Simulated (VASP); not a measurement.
**Geometry relaxation, with input and output: Bi₂Se₃ (part 1 of 3)**

System: Bi₂Se₃ (slab, 10 atoms in the cell).
Method: Kohn-Sham DFT of a periodic cell, LDA, VASP PAW LDA potentials, recommended, no spin polarisation (VASP 6.6.1).

The structure derives from an entry of the Crystallography Open Database.

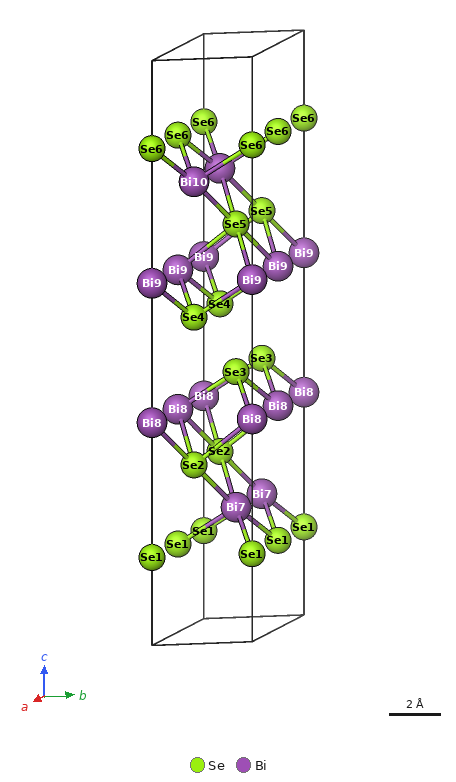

Figure 1. The starting structure (ball-and-stick view of the 2 × 1 repeat of the cell, with the vacuum cut short, seen slightly off an axis; atoms are numbered from 1 in the order of the input). An atom can appear more than once, as a periodic image. Near neighbours in the periodic cell (some may lie outside the picture): Se has 3 Bi at 2.83 to 2.84 Å; Se has 6 Bi at 3.04 Å; Bi has 6 Se at 2.83 to 3.04 Å.

## INCAR
```
ALGO     = Normal         # electronic algorithm
EDIFF    = 1E-7           # SCF threshold, eV
EDIFFG   = -0.005         # ionic threshold
ENCUT    = 600            # plane-wave cutoff, eV
IBRION   = 2              # ionic algorithm
ISIF     = 3              # what is computed and relaxed
ISMEAR   = 0              # smearing method
KPAR     = 4            
LASPH    = True           # aspherical terms in the spheres
LATTICE_CONSTRAINTS= .TRUE. .TRUE. .FALSE.
LCHARG   = False          # write CHGCAR
LREAL    = False          # projectors in reciprocal space
LWAVE    = False          # write WAVECAR
NELM     = 80             # most SCF steps
NSW      = 90             # ionic steps
PREC     = Accurate       # precision mode
SIGMA    = 0.03           # smearing width, eV
```

## KPOINTS
```
k-points
0
Gamma
  9 9 1
```

## POSCAR
```
Bi2Se3                                  
1.0
    4.0951077399      0.0000000000      0.0000000000
   -2.0475538699      3.5464673360      0.0000000000
    0.0000000000      0.0000000000     34.5115176000
  Se              Bi            
     6     4
Direct
     0.0000000000000000    0.0000000000000000    0.2643490131764253
     0.6666666699999979    0.3333333300000021    0.3644733328951456
     0.3333333300000021    0.6666666699999979    0.4653331125201242
     0.6666666699999979    0.3333333300000021    0.5346668874798761
     0.3333333300000021    0.6666666699999979    0.6355266671048543
     0.0000000000000000    1.0000000000000000    0.7356509868235749
     0.3333333300000021    0.6666666699999979    0.3091915683532789
     0.0000000000000000    0.0000000000000000    0.4196595140743390
     1.0000000000000000    0.0000000000000000    0.5803404859256610
     0.6666666699999979    0.3333333300000021    0.6908084316467212
```

Run as:
```bash
cat potpaw_LDA.64/Se/POTCAR potpaw_LDA.64/Bi_d/POTCAR > POTCAR
mpirun -np 4 vasp_std > vasp.out
```

## OSZICAR
```
N       E                     dE             d eps       ncg     rms          rms(c)
DAV:   1     0.101127592998E+04    0.10113E+04   -0.46641E+04  1536   0.168E+03
DAV:   2     0.767308374075E+02   -0.93455E+03   -0.91213E+03  1576   0.397E+02
DAV:   3    -0.418074992579E+02   -0.11854E+03   -0.11562E+03  1672   0.167E+02
DAV:   4    -0.478557892497E+02   -0.60483E+01   -0.59860E+01  1589   0.384E+01
DAV:   5    -0.481750171689E+02   -0.31923E+00   -0.31862E+00  1919   0.824E+00    0.751E+00
DAV:   6    -0.466360308866E+02    0.15390E+01   -0.33757E+00  1711   0.807E+00    0.471E+00
DAV:   7    -0.466149884923E+02    0.21042E-01   -0.90710E-01  1776   0.354E+00    0.201E+00
DAV:   8    -0.466221054847E+02   -0.71170E-02   -0.15581E-01  1751   0.205E+00    0.677E-01
DAV:   9    -0.466142405121E+02    0.78650E-02   -0.39534E-02  1792   0.158E+00    0.338E-01
DAV:  10    -0.466109889506E+02    0.32516E-02   -0.95163E-03  1759   0.817E-01    0.162E-01
DAV:  11    -0.466113025411E+02   -0.31359E-03   -0.66964E-03  1712   0.516E-01    0.753E-02
DAV:  12    -0.466114071989E+02   -0.10466E-03   -0.15695E-03  1759   0.165E-01    0.491E-02
DAV:  13    -0.466114254832E+02   -0.18284E-04   -0.12509E-04  1904   0.822E-02    0.245E-02
DAV:  14    -0.466114653498E+02   -0.39867E-04   -0.73579E-05  1648   0.417E-02    0.971E-03
DAV:  15    -0.466114797845E+02   -0.14435E-04   -0.14421E-05  1720   0.136E-02    0.855E-03
DAV:  16    -0.466114870811E+02   -0.72966E-05   -0.14333E-06  1576   0.442E-03    0.534E-03
DAV:  17    -0.466115117642E+02   -0.24683E-04   -0.20095E-06  1384   0.614E-03    0.138E-03
DAV:  18    -0.466115209334E+02   -0.91692E-05   -0.68734E-07  1360   0.298E-03    0.115E-03
DAV:  19    -0.466115411997E+02   -0.20266E-04   -0.86219E-07  1112   0.182E-03    0.129E-03
DAV:  20    -0.466115539807E+02   -0.12781E-04   -0.56392E-07  1152   0.150E-03    0.984E-04
DAV:  21    -0.466115614163E+02   -0.74356E-05   -0.34271E-07  1056   0.130E-03    0.433E-04
DAV:  22    -0.466115627622E+02   -0.13459E-05   -0.32807E-08  1000   0.604E-04    0.416E-04
DAV:  23    -0.466115635637E+02   -0.80157E-06   -0.16903E-08   912   0.478E-04    0.123E-04
DAV:  24    -0.466115640111E+02   -0.44740E-06   -0.16894E-08   936   0.381E-04    0.131E-04
DAV:  25    -0.466115641082E+02   -0.97036E-07   -0.28206E-09   808   0.282E-04
   1 F= -.46611564E+02 E0= -.46611564E+02  d E =-.466116E+02
       N       E                     dE             d eps       ncg     rms          rms(c)
DAV:   1    -0.466118264157E+02   -0.26240E-03   -0.10790E-02  1710   0.750E-01    0.874E-02
DAV:   2    -0.466116377996E+02    0.18862E-03   -0.64521E-04  1792   0.206E-01    0.373E-02
DAV:   3    -0.466115920338E+02    0.45766E-04   -0.20686E-04  1846   0.113E-01    0.849E-03
DAV:   4    -0.466115925573E+02   -0.52348E-06   -0.11912E-05  1696   0.280E-02    0.474E-03
DAV:   5    -0.466115924873E+02    0.70053E-07   -0.21434E-06  1734   0.176E-02    0.267E-03
DAV:   6    -0.466115923717E+02    0.11553E-06   -0.83067E-07  1544   0.100E-02    0.113E-03
DAV:   7    -0.466115924200E+02   -0.48220E-07   -0.56590E-07  1422   0.510E-03
   2 F= -.46611592E+02 E0= -.46611592E+02  d E =-.283118E-04
       N       E                     dE             d eps       ncg     rms          rms(c)
DAV:   1    -0.466116128797E+02   -0.20508E-04   -0.98596E-04  1710   0.227E-01    0.262E-02
DAV:   2    -0.466115956337E+02    0.17246E-04   -0.58925E-05  1783   0.625E-02    0.112E-02
DAV:   3    -0.466115914930E+02    0.41407E-05   -0.18988E-05  1855   0.343E-02    0.261E-03
DAV:   4    -0.466115915372E+02   -0.44125E-07   -0.11462E-06  1687   0.101E-02    0.153E-03
DAV:   5    -0.466115915248E+02    0.12398E-07   -0.19931E-07  1071   0.624E-03
   3 F= -.46611592E+02 E0= -.46611592E+02  d E =-.274166E-04
       N       E                     dE             d eps       ncg     rms          rms(c)
DAV:   1    -0.466115928881E+02   -0.13509E-05   -0.19906E-03  1490   0.168E-01    0.123E-02
DAV:   2    -0.466116023943E+02   -0.95062E-05   -0.11126E-04  1813   0.519E-02    0.558E-03
DAV:   3    -0.466116020694E+02    0.32491E-06   -0.27994E-06  1613   0.101E-02    0.371E-03
DAV:   4    -0.466116018622E+02    0.20721E-06   -0.52484E-07  1463   0.522E-03    0.142E-03
DAV:   5    -0.466116018449E+02    0.17340E-07   -0.13716E-07   927   0.278E-03
   4 F= -.46611602E+02 E0= -.46611602E+02  d E =-.103201E-04
```

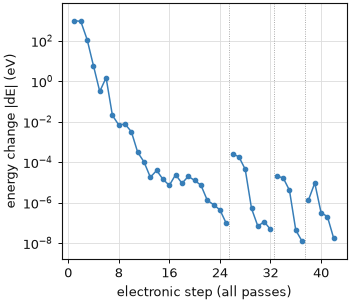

Figure 2. Convergence of the self-consistent field: energy change |dE| against the electronic step. Each stretch between dotted lines is the SCF of one geometry step of a relaxation. The 4 ionic steps take 5 to 25 electronic steps each. The density is held fixed in the first few steps, and dE rises again when its update begins.

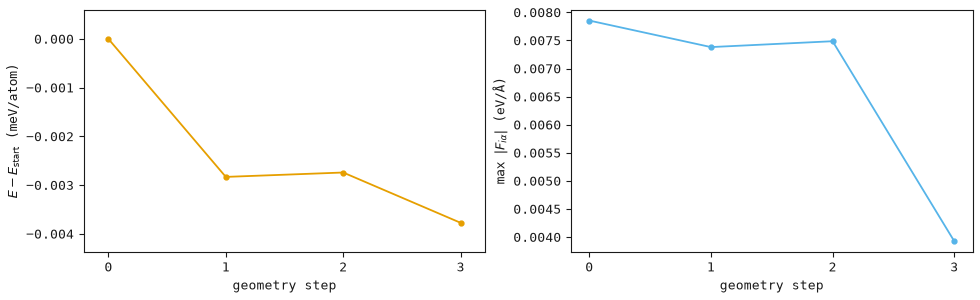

Figure 3. Progress of the relaxation, step by step (steps are counted from 0). The atoms keep their places relative to the cell (all moves are under 0.005 Å). The energy falls by next to nothing (0.0 meV per atom) in 3 geometry steps. The largest force component goes from 0.0079 to 0.0039 eV/Å.

## Parts of OUTCAR
```
EDIFF = 1E-7
   EDIFFG = -0.005
   ENCUT = 600
   IBRION = 2
   ISIF = 3
   ISMEAR = 0
   LASPH = True
   LREAL = False
   NELM = 80
   NSW = 90
   PREC = Accurate

 ion  position               nearest neighbor table
   1  0.000  0.000  0.264-   7 2.83   7 2.83   7 2.83
   2  0.667  0.333  0.364-   8 3.04   8 3.04   8 3.04   7 3.04   7 3.04   7 3.04
   3  0.333  0.667  0.465-   8 2.84   8 2.84   8 2.84
   4  0.667  0.333  0.535-   9 2.84   9 2.84   9 2.84
   5  0.333  0.667  0.636-   9 3.04   9 3.04   9 3.04  10 3.04  10 3.04  10 3.04
   6  0.000  0.000  0.736-  10 2.83  10 2.83  10 2.83
   7  0.333  0.667  0.309-   1 2.83   1 2.83   1 2.83   2 3.04   2 3.04   2 3.04
   8  0.000  0.000  0.420-   3 2.84   3 2.84   3 2.84   2 3.04   2 3.04   2 3.04
   9  0.000  0.000  0.580-   4 2.84   4 2.84   4 2.84   5 3.04   5 3.04   5 3.04
  10  0.667  0.333  0.691-   6 2.83   6 2.83   6 2.83   5 3.04   5 3.04   5 3.04

  LATTYP: Found a hexagonal cell.
 ALAT       =     4.0951077399
 C/A-ratio  =     8.4274992972

  Lattice vectors:

 A1 = (   4.0951077399,   0.0000000000,   0.0000000000)
 A2 = (  -2.0475538699,   3.5464673360,   0.0000000000)
 A3 = (   0.0000000000,   0.0000000000,  34.5115176000)

Analysis of symmetry for initial positions (statically):
=====================================================================
 Subroutine PRICEL returns:
 Original cell was already a primitive cell.

 Routine SETGRP: Setting up the symmetry group for a
 hexagonal supercell.

 Subroutine GETGRP returns: Found 12 space group operations
 (whereof 12 operations were pure point group operations)
 out of a pool of 24 trial point group operations.

The static configuration has the point symmetry D_3d.

Analysis of symmetry for dynamics (positions and initial velocities):
=====================================================================
 Subroutine PRICEL returns:
 Original cell was already a primitive cell.

 Routine SETGRP: Setting up the symmetry group for a
 hexagonal supercell.

 Subroutine GETGRP returns: Found 12 space group operations
 (whereof 12 operations were pure point group operations)
 out of a pool of 24 trial point group operations.

The dynamic configuration has the point symmetry D_3d.

 Subroutine INISYM returns: Found 12 space group operations
 (whereof 12 operations are pure point group operations),
 and found     1 'primitive' translations

----------------------------------------------------------------------------------------

                                     Primitive cell

  volume of cell :     501.2165

  direct lattice vectors                    reciprocal lattice vectors
     4.095107740  0.000000000  0.000000000     0.244193819  0.140985367  0.000000000
    -2.047553870  3.546467336  0.000000000     0.000000000  0.281970735  0.000000000
     0.000000000  0.000000000 34.511517600     0.000000000  0.000000000  0.028975834

  length of vectors
     4.095107740  4.095107742 34.511517600     0.281970735  0.281970735  0.028975834

  position of ions in fractional coordinates (direct lattice)
     0.000000000  0.000000000  0.264349013
     0.666666670  0.333333330  0.364473333
     0.333333330  0.666666670  0.465333113
     0.666666670  0.333333330  0.534666887
     0.333333330  0.666666670  0.635526667
     0.000000000  0.000000000  0.735650987
     0.333333330  0.666666670  0.309191568
     0.000000000  0.000000000  0.419659514
     0.000000000  0.000000000  0.580340486
     0.666666670  0.333333330  0.690808432

  ion indices of the primitive-cell ions
   primitive index   ion index
                 1           1
                 2           2
                 3           3
                 4           4
                 5           5
                 6           6
                 7           7
                 8           8
                 9           9
                10          10

----------------------------------------------------------------------------------------

 KPOINTS: k-points

Automatic generation of k-mesh.
 Grid dimensions read from file:
 generate k-points for:    9    9    1

 Generating k-lattice:

  Cartesian coordinates                     Fractional coordinates (reciprocal lattice)
     0.027132647  0.015665041  0.000000000     0.111111111  0.000000000  0.000000000
     0.000000000  0.031330082  0.000000000     0.000000000  0.111111111  0.000000000
     0.000000000  0.000000000  0.028975834     0.000000000  0.000000000  1.000000000

  Length of vectors
     0.031330082  0.031330082  0.028975834

  Shift w.r.t. Gamma in fractional coordinates (k-lattice)
     0.000000000  0.000000000  0.000000000

 Subroutine IBZKPT returns following result:
 ===========================================

 Found     12 irreducible k-points:

 Following reciprocal coordinates:
            Coordinates               Weight
  0.000000  0.000000  0.000000      1.000000
  0.111111 -0.000000  0.000000      6.000000
  0.222222  0.000000  0.000000      6.000000
  0.333333 -0.000000  0.000000      6.000000
  0.444444  0.000000  0.000000      6.000000
  0.111111  0.111111  0.000000      6.000000
  0.222222  0.111111  0.000000     12.000000
  0.333333  0.111111  0.000000     12.000000
  0.444444  0.111111  0.000000      6.000000
  0.222222  0.222222  0.000000      6.000000
  0.333333  0.222222  0.000000     12.000000
  0.333333  0.333333  0.000000      2.000000
```

The LDA cell relaxation behind this (10 atoms in its input) took 5 min on 4 MPI ranks of AMD EPYC 9R45 (Zen 5). The host was shared, so the time is rough.
